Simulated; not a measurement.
# Geometry relaxation of H2

- system: H2
- method: RKS PBE0-D4/def2-TZVP

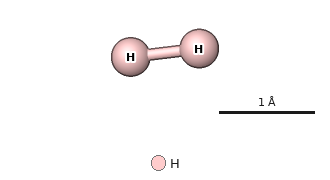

**Figure 1.** The starting structure (ball-and-stick view, seen at a tilt).

The input
```yaml
crystal:
  periodic: [false, false, false]
  atoms:
    - {symbol: H, position_ang: [0.889063, -0.512482, 3.733123]}
    - {symbol: H, position_ang: [1.314212, -0.329957, 3.143577]}
basis:
  gaussian: {orbitals: def2-TZVP}
hamiltonian: {xc: pbe0, dispersion: d4}
relax: {f_tol: 0.005, max_steps: 200}
```

Machine: 4 CPU threads, shared host.

Command:
```bash
dft run in.yaml --threads 4 --pin off --events-out ev --progress --plain --max-ram 66560MiB --backend cpu
```

The program's output
```
Functional definition: PBE0
  name "PBE0"
  cite "Adamo & Barone, J. Chem. Phys. 110, 6158 (1999) doi:10.1063/1.478522"
  cite "Perdew, Burke & Ernzerhof, Phys. Rev. Lett. 77, 3865 (1996) doi:10.1103/PhysRevLett.77.3865"
  parent pbe
  parameter a = 0.25
  parameter kappa = 0.804
  parameter beta = 0.06672455060314922
  exchange = (1 - a)*pbe_x(kappa = kappa, mu = beta*pi^2/3) + a*exact_x
  correlation = pbe_c(beta = beta)
88 factors; their error is unknown
mean field evaluation 1: about -31.7050 eV, gradient 5.0e0 eV
mean field evaluation 2: about -31.7886 eV, gradient 7.3e-1 eV
mean field evaluation 4: about -31.7884 eV, gradient 5.9e-2 eV
mean field evaluation 8: about -31.7885 eV, gradient 1.7e-5 eV
mean field -31.78845584 eV, -1.1682042052 hartree, gradient 1.7e-5 eV, S^2 0.000000; 0 other end points of the search recorded, 0 dependent functions left out
the calculation of the forces begins
reference -31.78847173 eV, -1.1682047890 hartree; 1, 1 occupied and 11, 11 virtual orbitals, 88 factors
relax step   1: F+E_penalty+E_count = -31.79006355 eV  Δ(F+E_penalty+E_count) = +0.000e0 eV  max|allowed force component| = 9.289e-2 eV/Å  Δτ_max = 0.0000 Å  (15 SCF iters, accepted)
these checks for a lower state are left out or cut short: starts, cluster_reference, orbital_swaps, neighbouring_geometries, increment
88 factors; their error is unknown
mean field evaluation 16: about -31.7887 eV, gradient 8.2e-6 eV
mean field -31.78865266 eV, -1.1682114382 hartree, gradient 8.2e-6 eV, S^2 0.000000; 0 other end points of the search recorded, 0 dependent functions left out
the calculation of the forces begins
reference -31.78866853 eV, -1.1682120212 hartree; 1, 1 occupied and 11, 11 virtual orbitals, 88 factors
relax step   2: F+E_penalty+E_count = -31.79025922 eV  Δ(F+E_penalty+E_count) = -1.957e-4 eV  max|allowed force component| = 1.837e-3 eV/Å  Δτ_max = 0.0016 Å  (18 SCF iters, accepted)
88 factors; their error is unknown
mean field -31.78865266 eV, -1.1682114382 hartree, gradient 8.1e-6 eV, S^2 0.000000; 1 other end points of the search recorded, 0 dependent functions left out
the calculation of the forces begins
reference -31.78866853 eV, -1.1682120212 hartree; 1, 1 occupied and 11, 11 virtual orbitals, 88 factors
Total energy: -31.79027509 eV, -1.1682710612 hartree
Atom 0 at     0.889982    -0.512088     3.731849 Å, force     0.001325     0.000569    -0.001837 eV/Å
Atom 1 at     1.313293    -0.330351     3.144851 Å, force    -0.001325    -0.000569     0.001837 eV/Å
Dipole moment:    -0.000000    -0.000000     0.000000 e Å
```

Trajectory as extended XYZ (Å, eV, eV/Å), 2 frames, from step=1 to step=2
```
2
Properties=species:S:1:pos:R:3:forces:R:3 step=1 energy=-31.79006
H     0.8891   -0.5125    3.7331    0.0670   0.0288  -0.0929
H     1.3142   -0.3300    3.1436   -0.0670  -0.0288   0.0929
2
Properties=species:S:1:pos:R:3:forces:R:3 step=2 energy=-31.79026
H     0.8900   -0.5121    3.7318    0.0013   0.0006  -0.0018
H     1.3133   -0.3304    3.1449   -0.0013  -0.0006   0.0018
```

Summary

- outcome: converged
- total energy: −31.7903 eV
- mean-field energy: −31.7887 eV
- dispersion energy: −0.0016 eV
- SCF solution under orbital rotations: stable
- largest force (length of the vector) at the end: 0.002 eV/Å
- dipole moment: 0.00 D
- peak memory: 0.88 GiB

Cost: the PBE0-D4/def2-TZVP relaxation behind this (2 atoms in its input) took 0.15 s on 4 threads of AMD EPYC 7R13. The machine was shared with other jobs. The program was a development build.
